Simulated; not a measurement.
# The complex V_Zn-H2 in ZnO (P6_3mc) at charge +1

How does the lattice of ZnO (P6_3mc) respond to V_Zn-H2 at charge +1, and which states lie at the filling edge? The model is a cell of 72 host atoms with 1 Zn taken out and 2 H put in.

Calculated with an electronic-structure code; plane-wave PAW DFT, r2SCAN; relaxation and single points of a defect supercell at fixed charge in a uniform background.

**1. The structure**

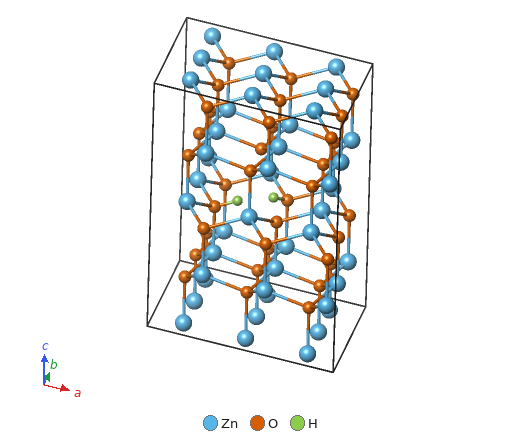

Start, viewed slightly off an axis; zinc blue, oxygen orange, hydrogen green. Some periodic images of atoms are drawn too.

The cell holds 73 atoms: 35 Zn, 36 O and 2 H. Cell: a = 9.705 Å, b = 9.705 Å, c = 10.424 Å, α = 90.0°, β = 90.0°, γ = 120.0°. It derives from ZnO (space group P6_3mc). Nearest the centre at fractional (0.444, 0.556, 0.500): H73 at 0.97 Å, H72 at 0.97 Å, O11 at 1.97 Å, O42 at 1.97 Å, O35 at 1.97 Å, O39 at 1.98 Å, Zn40 at 3.21 Å, Zn9 at 3.21 Å. The cell carries charge +1.

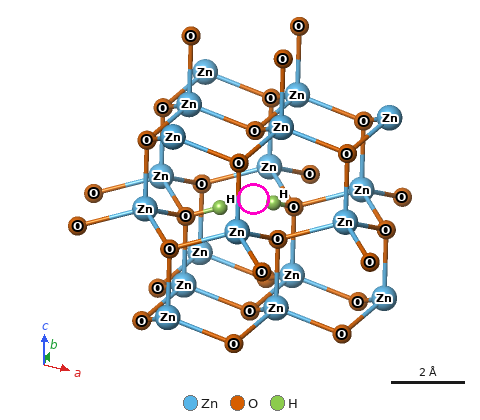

The atoms within 5 Å of the centre. A ring marks the centre wherever it is empty.

As a file:

```xyz
73
Lattice="9.7047 0.0000 0.0000 -4.8523 8.4045 0.0000 0.0000 0.0000 10.4244" Properties=species:S:1:pos:R:3 pbc="T T T"
Zn    1.6174    0.9338    2.6083
Zn    0.0000    1.8677    0.0022
O     1.6174    0.9338    4.5862
O     0.0000    1.8677    1.9801
Zn    1.6174    0.9338    7.8205
Zn    0.0000    1.8677    5.2144
O     1.6174    0.9338    9.7984
O     0.0000    1.8677    7.1923
Zn    0.0000    3.7353    2.6083
Zn   -1.6174    4.6692    0.0022
O     0.0000    3.7353    4.5862
O    -1.6174    4.6692    1.9801
Zn    0.0000    3.7353    7.8205
Zn   -1.6174    4.6692    5.2144
O     0.0000    3.7353    9.7984
O    -1.6174    4.6692    7.1923
Zn   -1.6174    6.5368    2.6083
Zn   -3.2349    7.4707    0.0022
O    -1.6174    6.5368    4.5862
O    -3.2349    7.4707    1.9801
Zn   -1.6174    6.5368    7.8205
Zn   -3.2349    7.4707    5.2144
O    -1.6174    6.5368    9.7984
O    -3.2349    7.4707    7.1923
Zn    4.8523    0.9338    2.6083
Zn    3.2349    1.8677    0.0022
O     4.8523    0.9338    4.5862
O     3.2349    1.8677    1.9801
Zn    4.8523    0.9338    7.8205
Zn    3.2349    1.8677    5.2144
O     4.8523    0.9338    9.7984
O     3.2349    1.8677    7.1923
Zn    3.2349    3.7353    2.6083
Zn    1.6174    4.6692    0.0022
O     3.2349    3.7353    4.5862
O     1.6174    4.6692    1.9801
Zn    3.2349    3.7353    7.8205
O     3.2349    3.7353    9.7984
O     1.6174    4.6692    7.1923
Zn    1.6174    6.5368    2.6083
Zn    0.0000    7.4707    0.0022
O     1.6174    6.5368    4.5862
O     0.0000    7.4707    1.9801
Zn    1.6174    6.5368    7.8205
Zn    0.0000    7.4707    5.2144
O     1.6174    6.5368    9.7984
O     0.0000    7.4707    7.1923
Zn    8.0872    0.9338    2.6083
Zn    6.4698    1.8677    0.0022
O     8.0872    0.9338    4.5862
O     6.4698    1.8677    1.9801
Zn    8.0872    0.9338    7.8205
Zn    6.4698    1.8677    5.2144
O     8.0872    0.9338    9.7984
O     6.4698    1.8677    7.1923
Zn    6.4698    3.7353    2.6083
Zn    4.8523    4.6692    0.0022
O     6.4698    3.7353    4.5862
O     4.8523    4.6692    1.9801
Zn    6.4698    3.7353    7.8205
Zn    4.8523    4.6692    5.2144
O     6.4698    3.7353    9.7984
O     4.8523    4.6692    7.1923
Zn    4.8523    6.5368    2.6083
Zn    3.2349    7.4707    0.0022
O     4.8523    6.5368    4.5862
O     3.2349    7.4707    1.9801
Zn    4.8523    6.5368    7.8205
Zn    3.2349    7.4707    5.2144
O     4.8523    6.5368    9.7984
O     3.2349    7.4707    7.1923
H     1.6175    5.5901    4.9046
H     0.8199    4.2087    4.9046
```

Screening for the image-charge correction: ε∞ = (5.30, 5.30, 5.34), ε0 = (10.07, 10.07, 10.93), from a response run on this crystal (DFPT, PBEsol) at that run's own cell.

The cell's shortest repeat is 9.7 Å.

The total moment is held at 1 μB.

**2. Geometry, r2SCAN**

Each atom starts 0.05 Å or so off its site in a random direction: a symmetric start keeps its symmetry, and would miss off-centre moves and Jahn–Teller distortions. Forces are taken at one point at (¼, ¼, ¼). The cell holds 1 electron fewer than the neutral one, with a uniform background that keeps it neutral on the whole. The electron count is odd, so at least one spin is unpaired; this run locks the moment at 1 μB.

Contents of qp1_M1.relax/input.yaml:

```yaml
crystal:
  lattice:
    - [3.23489549, 0.0, 0.0]
    - [-1.61744775, 2.80150168, 0.0]
    - [0.0, 0.0, 5.2122085]
  atoms:
    - { symbol: Zn, position: [0.66666667, 0.33333333, 0.50041752] }
    - { symbol: Zn, position: [0.33333333, 0.66666667, 0.00041752] }
    - { symbol: O, position: [0.66666667, 0.33333333, 0.87989248] }
    - { symbol: O, position: [0.33333333, 0.66666667, 0.37989248] }
  supercell: [3, 3, 2]
  defects:
    - { vacancy: 37 }
    - { interstitial: { symbol: H, position: [0.499234, 0.665134, 0.470494] } }
    - { interstitial: { symbol: H, position: [0.334866, 0.500766, 0.470494] } }
total_charge: 1
basis:
  ecutwfc: 500
  xc_grid: 2
hamiltonian:
  xc: r2scan
  pseudopotentials: { kind: paw, paw: { folder: soft_1 } }
kpoints:
  mp_grid: { grid: [1, 1, 1], shift: [0.25, 0.25, 0.25] }
magnetization:
  spin_polarized: true
  initial_magnetization: 1
  spin_locking: { lock_magnetization: hard }
scf:
  occupations: { method: fixed }
  max_iter: 100
output:
  forces: true
  charged_corrections:
    epsilon: [5.3, 5.3, 5.34]
    static_epsilon: [10.07, 10.07, 10.93]
    defect_position: [0.444444, 0.555556, 0.500209]
relax:
  f_tol: 0.02
  max_steps: 80
  random_displacement: { amplitude: 0.05, seed: 2391 }
checkpoint:
  write: "../qp1_M1.relax.run"
  compress: false
  write_wavefunctions: true
  write_every: 100000
```

Run with:

```
> dft run input.yaml --threads 4 --pin off --max-ram 15073MiB --backend cpu --events-out ev --progress --plain --runs-dir out
```

Numbers of over 12 decimals in the logs are rounded to 6 here.

Output:

```text
[... repeated set-up lines and file paths are left out, and long positions are rounded to six places ...]
Warning: This run holds its total moment fixed (magnetization.spin_locking.lock_magnetization: hard) and mixes its density by anderson or broyden (scf.mixing.algorithm, typed or taken by auto). [...]
Engine: dft, aarch64-unknown-linux-gnu
Pseudopotentials: kind: paw
Pseudopotential: Zn, paw, valence charge 12, recommended cutoff 500 eV (meta_gga), soft_1/Zn.paw
Pseudopotential: O, paw, valence charge 6, recommended cutoff 500 eV (meta_gga), soft_1/O.paw
Pseudopotential: H, paw, valence charge 1, recommended cutoff 500 eV (meta_gga), soft_1/H.paw
Functional definition: r2SCAN
  parameter k0 = 0.174
  parameter k1 = 0.065
  parameter a1 = 4.9479
  exchange = r2scan_x(k0 = k0, k1 = k1, a1 = a1)
  correlation = r2scan_c
Crystal: 73 atoms, lattice volume = 850.248 Å³
Basis set: ecut = 500 eV, 21561 PW (Γ), exchange–correlation on 144×144×160 points (8 copies of the dense FFT grid, shifted against one another)
Bands: 392, of which v1, the nominal top of the filled ones, is band 319 counted from 1 (318 counted from 0)
Symmetry: 1 space group operations
k-points: 1
Non-local potential: Zn, projectors of the file, l = 0: 2, l = 1: 2, l = 2: 3, l = 3: 1
Non-local potential: O, projectors of the file, l = 0: 2, l = 1: 2, l = 2: 1
Non-local potential: H, projectors of the file, l = 0: 2, l = 1: 1
PAW form: soft (Blöchl's): semilocal exchange-correlation on the pseudo side does not see the compensation charge
PAW frozen core: Zn, regenerated for the run's functional (the file was generated under x = pbe(κ = 0.804, μ = 0.219515), c = pbe(β = 0.066725))
PAW frozen core: O, regenerated for the run's functional (the file was generated under x = pbe(κ = 0.804, μ = 0.219515), c = pbe(β = 0.066725))
PAW one-centre angular grid: Zn, 590 points (default); XC on 160 Gauss nodes
PAW one-centre angular grid: O, 302 points (default); XC on 160 Gauss nodes
PAW one-centre angular grid: H, 302 points (default); XC on 160 Gauss nodes
Initial density: superposition of atomic densities (chi_scale 0.1, normalization cell, long waves kept (reshape's long-wave potential 0.39 eV rms))
Starting moments: Σ|m| = 1 μB on 73 of 73 sites
Initial wavefunctions: pseudopotential atomic-orbital guess
Functional: x = r2scan, c = r2scan; τ floored in thin density (d = 2e-4 eV/Å³)
SCF iter   1: F=—  HF=-136952.191871 eV  |F-HF|=—  |Δ(HF+E_count)|=         —  Δρ=6.88e-2 (↑6.54e-2 ↓6.88e-2)  dr2=8.81e1  dr2_τ=4.42e-1  dr2_m=4.02e-1  M=1.000 μB ∫|m|=1.088 μB  β_m=1.20  ethr=3.10e-3  ⟨swp⟩=4.5  Hψ=2850  notcnv=0  defer=140
preconditioner: auto → Resta (q_TF=auto, 2.600 Å⁻¹)  ε∞=5.6  [insulator: Δε(μ)=0.317 eV  Ē_g=15.059 eV  n_scr=242 (ndim 8)  ℏωp=32.1 eV  f_vac=0.001  ε∞_Penn≈5.6]
spin=Collinear: Resta preconditioning applied to the charge; magnetization (m = ρ↑ − ρ↓) channel mixes plain (no charge-response kernel on spin).
SCF iter   2: F=—  HF=-136932.555544 eV  |F-HF|=—  |Δ(HF+E_count)|=    1.96e1  Δρ=3.56e-2 (↑3.56e-2 ↓3.50e-2)  dr2=2.95e1  dr2_τ=9.79e-2  dr2_m=4.26e-3  M=1.000 μB ∫|m|=1.182 μB  β_m=1.20  ethr=3.10e-3  ⟨swp⟩=2.0  Hψ=1429  notcnv=0  defer=139  κ⁻¹=1.0e0(r=1)
SCF iter   3: F=—  HF=-136928.267057 eV  |F-HF|=—  |Δ(HF+E_count)|=    4.29e0  Δρ=1.35e-2 (↑9.40e-3 ↓1.35e-2)  dr2=4.35e0  dr2_τ=3.79e-2  dr2_m=1.55e-1  M=1.000 μB ∫|m|=1.277 μB  β_m=1.20  ethr=3.10e-3  ⟨swp⟩=2.5  Hψ=1408  notcnv=0  defer=141  κ⁻¹=2.6e-2(r=2)
SCF iter   4: F=—  HF=-136927.639481 eV  |F-HF|=—  |Δ(HF+E_count)|=   6.28e-1  Δρ=7.16e-3 (↑7.16e-3 ↓6.90e-3)  dr2=1.83e0  dr2_τ=1.60e-2  dr2_m=5.92e-3  M=1.000 μB ∫|m|=1.232 μB  β_m=1.20  ethr=6.83e-4  ⟨swp⟩=2.0  Hψ=1426  notcnv=0  defer=142  κ⁻¹=2.4e-2(r=3)
SCF iter   5: F=—  HF=-136927.833866 eV  |F-HF|=—  |Δ(HF+E_count)|=   1.94e-1  Δρ=6.47e-3 (↑4.77e-3 ↓6.47e-3)  dr2=7.05e-1  dr2_τ=1.09e-2  dr2_m=4.91e-2  M=1.000 μB ∫|m|=1.238 μB  β_m=1.20  ethr=2.87e-4  ⟨swp⟩=2.5  Hψ=1294  notcnv=0  defer=142  κ⁻¹=3.4e-3(r=4)
SCF iter   6: F=—  HF=-136927.984402 eV  |F-HF|=—  |Δ(HF+E_count)|=   1.51e-1  Δρ=3.43e-3 (↑3.27e-3 ↓3.43e-3)  dr2=2.47e-1  dr2_τ=2.64e-3  dr2_m=5.46e-3  M=1.000 μB ∫|m|=1.230 μB  β_m=1.20  ethr=1.11e-4  ⟨swp⟩=2.0  Hψ=1425  notcnv=0  defer=143  κ⁻¹=3.0e-3(r=5)
SCF iter   7: F=—  HF=-136928.126608 eV  |F-HF|=—  |Δ(HF+E_count)|=   1.42e-1  Δρ=2.99e-3 (↑1.81e-3 ↓2.99e-3)  dr2=1.42e-1  dr2_τ=1.44e-3  dr2_m=9.95e-3  M=1.000 μB ∫|m|=1.243 μB  β_m=1.20  ethr=3.87e-5  ⟨swp⟩=3.0  Hψ=1294  notcnv=0  defer=143  κ⁻¹=4.1e-4(r=6)
SCF iter   8: F=—  HF=-136928.095523 eV  |F-HF|=—  |Δ(HF+E_count)|=   3.11e-2  Δρ=1.01e-3 (↑8.99e-4 ↓1.01e-3)  dr2=2.45e-2  dr2_τ=2.76e-4  dr2_m=8.97e-4  M=1.000 μB ∫|m|=1.236 μB  β_m=1.20  ethr=2.23e-5  ⟨swp⟩=2.0  Hψ=1425  notcnv=0  defer=143  κ⁻¹=2.6e-4(r=7)
SCF iter   9: F=—  HF=-136928.082314 eV  |F-HF|=—  |Δ(HF+E_count)|=   1.32e-2  Δρ=5.13e-4 (↑5.13e-4 ↓4.58e-4)  dr2=5.22e-3  dr2_τ=6.35e-5  dr2_m=9.20e-5  M=1.000 μB ∫|m|=1.237 μB  β_m=1.20  ethr=3.84e-6  ⟨swp⟩=2.0  Hψ=1223  notcnv=0  defer=143  κ⁻¹=7.1e-5(r=8)
SCF iter  10: F=—  HF=-136928.084605 eV  |F-HF|=—  |Δ(HF+E_count)|=   2.29e-3  Δρ=4.09e-4 (↑3.88e-4 ↓4.09e-4)  dr2=1.91e-3  dr2_τ=1.96e-5  dr2_m=1.92e-5  M=1.000 μB ∫|m|=1.237 μB  β_m=1.20  ethr=8.20e-7  ⟨swp⟩=2.0  Hψ=1291  notcnv=0  defer=143  κ⁻¹=2.6e-5(r=8)
SCF iter  11: F=—  HF=-136928.090208 eV  |F-HF|=—  |Δ(HF+E_count)|=   5.60e-3  Δρ=2.98e-4 (↑2.63e-4 ↓2.98e-4)  dr2=1.10e-3  dr2_τ=7.86e-6  dr2_m=3.10e-5  M=1.000 μB ∫|m|=1.237 μB  β_m=1.20  ethr=3.00e-7  ⟨swp⟩=2.0  Hψ=1223  notcnv=0  defer=143  κ⁻¹=9.9e-5(r=8)
SCF iter  12: F=—  HF=-136928.091105 eV  |F-HF|=—  |Δ(HF+E_count)|=   8.97e-4  Δρ=1.39e-4 (↑1.39e-4 ↓1.37e-4)  dr2=4.08e-4  dr2_τ=2.63e-6  dr2_m=5.37e-6  M=1.000 μB ∫|m|=1.237 μB  β_m=1.20  ethr=1.72e-7  ⟨swp⟩=2.0  Hψ=1218  notcnv=0  defer=143  κ⁻¹=6.0e-5(r=8)
SCF iter  13: F=—  HF=-136928.091193 eV  |F-HF|=—  |Δ(HF+E_count)|=   8.82e-5  Δρ=6.85e-5 (↑4.63e-5 ↓6.85e-5)  dr2=7.25e-5  dr2_τ=9.41e-7  dr2_m=4.87e-6  M=1.000 μB ∫|m|=1.237 μB  β_m=1.20  ethr=6.40e-8  ⟨swp⟩=2.0  Hψ=1287  notcnv=0  defer=143  κ⁻¹=3.3e-5(r=8)
SCF iter  14: F=—  HF=-136928.091215 eV  |F-HF|=—  |Δ(HF+E_count)|=   2.23e-5  Δρ=4.07e-5 (↑3.57e-5 ↓4.07e-5)  dr2=2.89e-5  dr2_τ=3.93e-7  dr2_m=8.71e-7  M=1.000 μB ∫|m|=1.237 μB  β_m=1.20  ethr=1.14e-8  ⟨swp⟩=2.0  Hψ=1219  notcnv=0  defer=143  κ⁻¹=2.8e-5(r=8)
[...]
SCF iter   5: F=—  HF=-136929.851344 eV  |F-HF|=—  |Δ(HF+E_count)|=   6.86e-4  Δρ=2.67e-5 (↑2.14e-5 ↓2.67e-5)  dr2=1.37e-5  dr2_τ=1.85e-7  dr2_m=3.64e-7  M=1.000 μB ∫|m|=1.238 μB  β_m=1.20  ethr=5.07e-9  ⟨swp⟩=2.0  Hψ=1217  notcnv=0  defer=134  κ⁻¹=4.6e-3(r=4)
SCF iter   6: F=—  HF=-136929.851348 eV  |F-HF|=—  |Δ(HF+E_count)|=   4.33e-6  Δρ=1.06e-5 (↑8.06e-6 ↓1.06e-5)  dr2=2.81e-6  dr2_τ=3.33e-8  dr2_m=1.14e-7  M=1.000 μB ∫|m|=1.238 μB  β_m=1.20  ethr=2.15e-9  ⟨swp⟩=2.0  Hψ=1287  notcnv=0  defer=134  κ⁻¹=2.9e-4(r=5)
SCF iter   7: F=—  HF=-136929.851349 eV  |F-HF|=—  |Δ(HF+E_count)|=   5.83e-7  Δρ=5.55e-6 (↑5.55e-6 ↓5.55e-6)  dr2=1.26e-6  dr2_τ=1.11e-8  dr2_m=4.87e-9  M=1.000 μB ∫|m|=1.238 μB  β_m=1.20  ethr=4.41e-10  ⟨swp⟩=2.0  Hψ=1284  notcnv=0  defer=134  κ⁻¹=1.7e-4(r=6)
SCF iter   8: F=—  HF=-136929.851349 eV  |F-HF|=—  |Δ(HF+E_count)|=   4.89e-7  Δρ=4.52e-6 (↑2.76e-6 ↓4.52e-6)  dr2=4.51e-7  dr2_τ=5.38e-9  dr2_m=2.91e-8  M=1.000 μB ∫|m|=1.238 μB  β_m=1.20  ethr=1.98e-10  ⟨swp⟩=2.5  Hψ=1287  notcnv=0  defer=134  κ⁻¹=6.8e-5(r=7)
SCF iter   9: F=—  HF=-136929.851349 eV  |F-HF|=—  |Δ(HF+E_count)|=   8.09e-9  Δρ=1.49e-6 (↑1.25e-6 ↓1.49e-6)  dr2=4.61e-8  dr2_τ=7.41e-10  dr2_m=2.27e-9  M=1.000 μB ∫|m|=1.238 μB  β_m=1.20  ethr=1.57e-11  ⟨swp⟩=3.0  Hψ=2694  notcnv=0  κ⁻¹=2.4e-5(r=8)
SCF iter  10: F=-136929.851349 eV  HF=-136929.851349 eV  |F-HF|=1.89e-8  |Δ(HF+E_count)|=   8.61e-9  Δρ=1.20e-6 (↑9.93e-7 ↓1.20e-6)  dr2=2.13e-8  dr2_τ=3.55e-10  dr2_m=5.99e-10  M=1.000 μB ∫|m|=1.238 μB  ethr=7.24e-12  ⟨swp⟩=3.0  Hψ=1986  notcnv=0
SCF 6 converged in 10 iterations: F = -136929.851349 eV  dr2 = 2.13e-8
relax step   6: F+E_penalty+E_count = -136929.85134920 eV  Δ(F+E_penalty+E_count) = -5.252e-4 eV  max|allowed force component| = 7.132e-3 eV/Å  Δτ_max = 0.0122 Å  (10 SCF iters, accepted)
NSCF: frozen V_eff on 1 k-points
the band table was solved once a step of the walk had ended and its energy, with any forces and stress, was formed, with the checks that follow a solve (3073 applications of the Hamiltonian). They found nothing against the state; [...]
iter 1 solved again at ethr=3.31e-12 eV; its pass at ethr=3.10e-3 eV (dr2=2.11e-8 eV) is discarded
SCF iter   1: F=—  HF=-136929.851349 eV  |F-HF|=—  |Δ(HF+E_count)|=         —  Δρ=1.20e-6 (↑9.93e-7 ↓1.20e-6)  dr2=2.13e-8  dr2_τ=3.55e-10  dr2_m=5.98e-10  M=1.000 μB ∫|m|=1.238 μB  β_m=1.20  ethr=3.31e-12  ⟨swp⟩=3.0  Hψ=2812  notcnv=0
SCF iter   2: F=-136929.851349 eV  HF=-136929.851349 eV  |F-HF|=1.05e-8  |Δ(HF+E_count)|=   1.21e-8  Δρ=8.08e-7 (↑7.76e-7 ↓8.08e-7)  dr2=1.25e-8  dr2_τ=1.65e-10  dr2_m=2.75e-11  M=1.000 μB ∫|m|=1.238 μB  ethr=3.31e-12  ⟨swp⟩=3.0  Hψ=1431  notcnv=0
SCF 7 converged in 2 iterations: F = -136929.851349 eV  dr2 = 1.25e-8
NSCF: frozen V_eff on 1 k-points
the band table was solved once a step of the walk had ended and its energy, with any forces and stress, was formed, with the checks that follow a solve (2222 applications of the Hamiltonian). They found nothing against the state; [...]
SCF converged after 2 iterations
Stability not checked: this state was not tested for a lower state beside it, because the mixer in use, unlike msr1, does not test its closes by its own steps (another_mixer; see scf.mixing.algorithm and scf.lower_state_search)
Magnetization: 1.0000 μB (319.0000 up, 318.0000 down)
Absolute magnetization: 1.2419 μB (∫|ρ↑−ρ↓|, with the PAW one-centre terms)
Spin contamination: 0.0018 ħ² per cell (⟨S²⟩ above its minimum at these occupations)
Per-site moments (μB) at R_I (Å): [(0.0033354, 0.811495), (0.00678114, 0.810173), (0.00750412, 0.802763), [... 70 left out ...]
Free energy (F): -136929.851349 eV
Harris-Foulkes:  -136929.851349 eV  (|F-HF|=1.05e-8)
Internal energy: -136929.851349 eV  (E = F + TS)
E sigma→0 (E₀):  -136929.851349 eV
Fermi energy:    6.447958 (↑ 6.434731, ↓ 6.447958) eV
--- Per-component energies (eV) ---
  E_band       = 662.944101
  E_kinetic    = 11201.594550
  E_local      = -79354.017714  (includes V_loc(G=0)·N_el)
  E_nonlocal   = 30967.946776
  E_hartree    = 29989.786459
  E_xc         = -4982.729049
  E_vxc        = -5446.794926  (∫ρ·V_xc dr)
  E_paw        = -73076.539832  (= ΣΔE_a)
  E_vpaw       = -17007.592791  (= ΣTr[D̂ρ^β])
  E_aug_tail   = 0.011582  (compensation charges beyond the density's cutoff)
  E_vtau       = 322.224428  (kinetic-family band-sum trace: ∫τ·v_τ [+ j·A + Jᵃ·Aᵃ] dr)
  E_ewald      = -51668.362650
  E_core_change = -7.541471  (= ΣΔE_core)
  E_smearing   = -0.000000  (= −TS)
  E_closure    = 0.000000  (closes the sum)
  E_deformation_potential = 13.925271  (in the stress; not in F)
  Σ components = -136929.851349   (vs F -136929.851349, Δ=0.00e0)
--- Forces (eV/Å), atoms counted from 1 ---
  atom   1  Zn     0.00184696    -0.00264943    -0.00236743
  atom   2  Zn     0.00133926    -0.00009586    -0.00061873
  [... 6 atoms left out ...]
  atom   9  Zn    -0.00225939    -0.00048733    -0.00169816
  [... 1 atom left out ...]
  atom  11  O      0.00080532     0.00265477     0.00326034
  [... 1 atom left out ...]
  atom  13  Zn     0.00061530     0.00705697    -0.00033675
  [... 21 atoms left out ...]
  atom  35  O      0.00252375    -0.00026057    -0.00363298
  [... 3 atoms left out ...]
  atom  39  O     -0.00716921     0.00097320    -0.00361532
  atom  40  Zn    -0.00056740     0.00239644    -0.00193915
  [... 1 atom left out ...]
  atom  42  O     -0.00183783    -0.00338216     0.00390712
  [... 1 atom left out ...]
  atom  44  Zn    -0.00476917    -0.00356441     0.00180018
  [... 27 atoms left out ...]
  atom  72  H      0.00251337     0.00279560     0.00055363
  atom  73  H      0.00018522    -0.00246718     0.00231427
  max |Σ_I F_I| component: 6.87e-3 eV/Å
--- Charged-cell corrections in eV (Makov–Payne, q = +1.000 e, ε = [10.070, 10.070, 10.930]) ---
  F (periodic)     = -136929.851349  (uncorrected; the corrections below are reported, never added to it)
  E_corr1          = +0.209311  (monopole, q²α_M/2ε̄L, of the cell on which ε is isotropic)
  F Makov-Payne    = -136929.642038  (F + E_corr1; no measured alignment; for a localised charge, not one spread in a band: unchecked)
  no potential alignment in this run, which stands beside a crystal: run the host's input off dft write-host-input, and read the two finished runs by dft place-levels (neither reads a slab, a wire or a sheet, whose cell leaves a vacuum)
--- Band table (eV) ---
  k-point 0 ↑: bands = ["-14.0281", "-13.9037", "-12.3027", "-12.1957", [... 384 left out ...] "17.6050", "17.6258", "17.6564", "17.7069"]
  k-point 0 ↓: bands = ["-14.0218", "-13.8975", "-12.2717", "-12.1622", [... 384 left out ...] "17.6067", "17.6272", "17.6599", "17.7109"]
--- Relaxed structure (6 steps of the walk, 6 accepted, 0 SCFs on fresh bases) ---
  F+E_penalty+E_count = -136929.85134920 eV   max|allowed force component| = 7.132e-3 eV/Å
  atoms:
    - { symbol: Zn, position: [0.223781, 0.110414, 0.249715] }
    - { symbol: Zn, position: [0.112032, 0.222219, -0.000410] }
    [... 6 atoms left out ...]
    - { symbol: Zn, position: [0.225196, 0.444000, 0.243544] }
    [... 1 atom left out ...]
    - { symbol: O, position: [0.217788, 0.438835, 0.440150] }
    [... 1 atom left out ...]
    - { symbol: Zn, position: [0.226050, 0.445680, 0.747794] }
    [... 21 atoms left out ...]
    - { symbol: O, position: [0.557206, 0.444193, 0.437502] }
    [... 3 atoms left out ...]
    - { symbol: O, position: [0.441865, 0.557879, 0.685865] }
    - { symbol: Zn, position: [0.556919, 0.775931, 0.242997] }
    [... 1 atom left out ...]
    - { symbol: O, position: [0.562159, 0.783071, 0.439675] }
    [... 1 atom left out ...]
    - { symbol: Zn, position: [0.554611, 0.774162, 0.747666] }
    [... 27 atoms left out ...]
    - { symbol: H, position: [0.522017, 0.678414, 0.478147] }
    - { symbol: H, position: [0.322103, 0.479068, 0.479353] }
```

Run time: 8.6 min. Hardware: 4 threads of Arm Neoverse V2, shared host; peak memory 5 GiB; 34 min of CPU time.

(Part 1 of 2 ends here.)

[Logs are printed without paths, hosts, clocks, repeated set-up lines and the standing remarks that a program may print on its own settings, such as how far it seeks lower states.]

[Hosts, paths, dates, database ids (printed as entryN), source tags and the programs' standing remarks are cut or masked in the printed files.]

[A defect's name tells the site on which it was built; relaxed atoms can leave that site.]

[For some hosts the program warned that the k-mesh of the response run may be too coarse for force constants and the static dielectric constant; such warnings are not shown here.]
